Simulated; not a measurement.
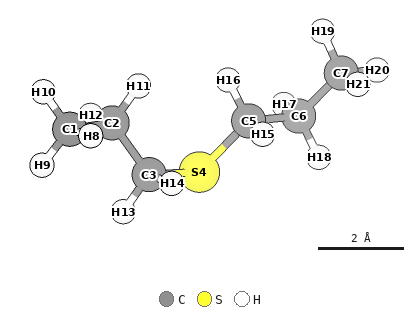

The input geometry (ball-and-stick view, seen at a tilt; atoms are numbered from 1 in the order of the input).

C₆H₁₄S (charge +1): single-point calculation

The run: single-point calculation of C₆H₁₄S, charge +1, multiplicity 2. Method and program: UHF-MP2, frozen core/def2-QZVPP.

The geometry is the cation at the geometry of the neutral molecule. The geometry comes from this level: PBE0-D4/def2-TZVP.

**What the program printed**
```
Functional definition: HF
  name "HF"
  cite "Fock, Z. Phys. 61, 126 (1930) doi:10.1007/BF01340294"
  parent pbe
  exchange = exact_x
  correlation = 0
these checks for a lower state are left out or cut short: cluster_reference
4898 factors; integrals over basis functions are off by at most 9.2e-4 eV
mean field evaluation 1: about -17208.2173 eV, gradient 4.3e1 eV
mean field evaluation 2: about -17208.2201 eV, gradient 4.3e1 eV
mean field evaluation 4: about -17217.8217 eV, gradient 4.5e0 eV
mean field evaluation 8: about -17218.0357 eV, gradient 1.9e-1 eV
mean field -17218.03637391 eV, -632.7511659371 hartree, gradient 3.3e-6 eV, S^2 0.768247; 0 other end points of the search recorded, 0 dependent functions left out
11 core orbitals not correlated: weight in the atoms' cores, before any rotation towards them, 1.000 or more for the frozen orbitals, at most 0.000 for the correlated occupied ones
reference -17218.03637391 eV, -632.7511659371 hartree; 22, 21 occupied and 799, 800 virtual orbitals, 4898 factors
second order -34.59571780 eV of doubles, -0.00000000 eV of singles
Total energy: -17252.63209171 eV, -634.0225351164 hartree
Checks for a lower state left out: cluster_reference
```

The run was set up as follows.

**Input**
```yaml
crystal:
  periodic: [false, false, false]
  atoms:
    - {symbol: C, position_ang: [-0.827796, -3.395563, -0.612279]}
    - {symbol: C, position_ang: [-0.243321, -2.017104, -0.874760]}
    - {symbol: C, position_ang: [0.794642, -1.631443, 0.164641]}
    - {symbol: S, position_ang: [1.587563, -0.032887, -0.095143]}
    - {symbol: C, position_ang: [0.230446, 1.088071, 0.307688]}
    - {symbol: C, position_ang: [0.720622, 2.524828, 0.284139]}
    - {symbol: C, position_ang: [-0.388923, 3.511124, 0.607556]}
    - {symbol: H, position_ang: [-1.316302, -3.439802, 0.365218]}
    - {symbol: H, position_ang: [-0.049602, -4.163843, -0.626791]}
    - {symbol: H, position_ang: [-1.571271, -3.661772, -1.366827]}
    - {symbol: H, position_ang: [-1.046760, -1.274301, -0.884278]}
    - {symbol: H, position_ang: [0.219725, -1.982175, -1.865209]}
    - {symbol: H, position_ang: [1.616613, -2.353573, 0.161608]}
    - {symbol: H, position_ang: [0.363697, -1.649486, 1.171444]}
    - {symbol: H, position_ang: [-0.151795, 0.833593, 1.301905]}
    - {symbol: H, position_ang: [-0.584363, 0.960888, -0.410491]}
    - {symbol: H, position_ang: [1.139057, 2.745393, -0.703328]}
    - {symbol: H, position_ang: [1.541893, 2.635486, 0.999163]}
    - {symbol: H, position_ang: [-1.207392, 3.437270, -0.113949]}
    - {symbol: H, position_ang: [-0.021095, 4.539349, 0.588114]}
    - {symbol: H, position_ang: [-0.805647, 3.325968, 1.601566]}
basis:
  gaussian: {orbitals: "def2-QZVPP.json"}
total_charge: 1
magnetization: {spin_polarized: true, initial_magnetization: 1}
correlation: {method: mp2}
scf: {omitted_lower_state_checks: [cluster_reference]}
```

Run as:
```bash
dft run in.yaml --threads 2 --pin off --events-out ev --progress --plain --max-ram 22528MiB --backend cuda --devices 0, --max-vram 18GiB
```

**Results in brief**

```tsv
quantity	value
outcome	converged
total energy	−17252.6321 eV
mean-field energy	−17218.0364 eV
⟨S²⟩	0.768
SCF solution under orbital rotations	stable
hardware	2 CPU threads and a GPU, shared host
wall time	21 s (CPU time 16 s)
peak memory	7.8 GiB
```

Hardware used: one NVIDIA H100 GPU, with 2 threads of AMD EPYC 7R13. The machine and GPU were shared, and the program was a development build.
